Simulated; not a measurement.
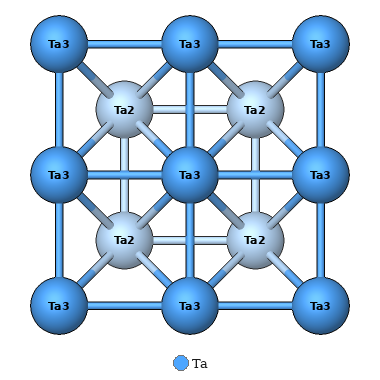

The system is C on a Ta(100) slab cut from the Fm-3m phase, its upper half relaxed before the scan (3 atoms of substrate and one adsorbate in a 1 × 1 cell); the picture shows it without the atoms that are moved over the map. C is moved over the surface cell; relaxed at each place: the height of the adsorbate's atoms; substrate rigid; the origin of the map has the adsorbate above Ta3. Places are given modulo a cell vector. The map is drawn in real space over the plane of the surface. The grid has 6 × 6 points; 10 points were computed and 26 follow by symmetry. Energies: eV, counted from the lowest grid point. With one adsorbate in each 1 × 1 cell, its nearest image is 3.0 Å away, so neighbouring adsorbates interact. All numbers below come from an electronic-structure code, DFT PBE, scalar-relativistic, plane waves, PAW. Settings: cutoff 420 eV, k-mesh 9×9×1, gaussian smearing 0.1 eV, no spin polarisation.

Range: position of C4 along the first surface vector from 0.000 to 0.833; position of C4 along the second surface vector from 0.000 to 0.833.

What will the energy surface look like?

Answer. The lowest grid point is at a fourfold hollow over a second-layer Ta atom, (3/6, 3/6) of the cell vectors. It is the only kind of minimum in the scanned range. The highest grid point, the top site over a surface Ta atom, (0/6, 0/6) of the cell vectors, lies 5.63 eV above the lowest. On the interpolated surface the easiest way out of the lowest well to its copy in the next cell or period passes a barrier of about 3.5 eV. At the lowest point the adsorbate has 4 Ta at 2.13 Å as nearest neighbours, at the highest 1 Ta at 1.98 Å. Its relaxed height above the top atom is 0.31 Å at the lowest and 1.98 Å at the highest point.

```csv
"second ↓, first →",0/6,1/6,2/6,3/6,4/6,5/6
5/6,5.33,5.07,4.23,3.16,4.23,5.07
4/6,4.51,4.23,3.23,1.65,3.23,4.23
3/6,3.51,3.16,1.65,0.00,1.65,3.16
2/6,4.51,4.23,3.23,1.65,3.23,4.23
1/6,5.33,5.07,4.23,3.16,4.23,5.07
0/6,5.63,5.33,4.51,3.51,4.51,5.33
```

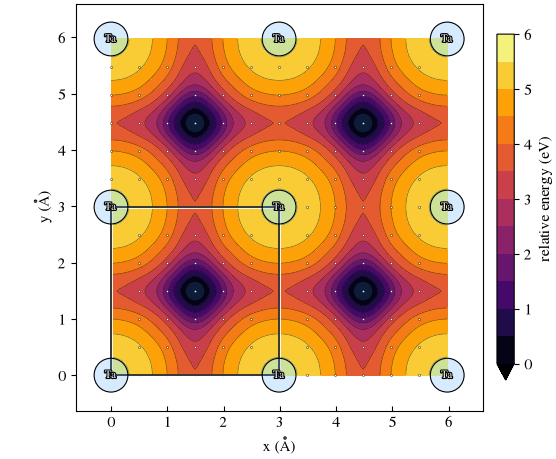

Drawn: filled contours, dots at the grid points, labelled circles for the atoms of the top layer and small ones for the second layer, the outline of one cell of the 2 × 2 shown. Between grid points the surface is interpolated.

Each point was launched as `dft run input.yaml --threads 1 --pin off --max-ram 3072MiB --backend cpu --events-out ev --progress --plain --runs-dir out`. Time for the 10 points that were run: 8.7 min on 1 thread of Arm Neoverse V1, on a shared host.

PAW datasets: the set soft_1.
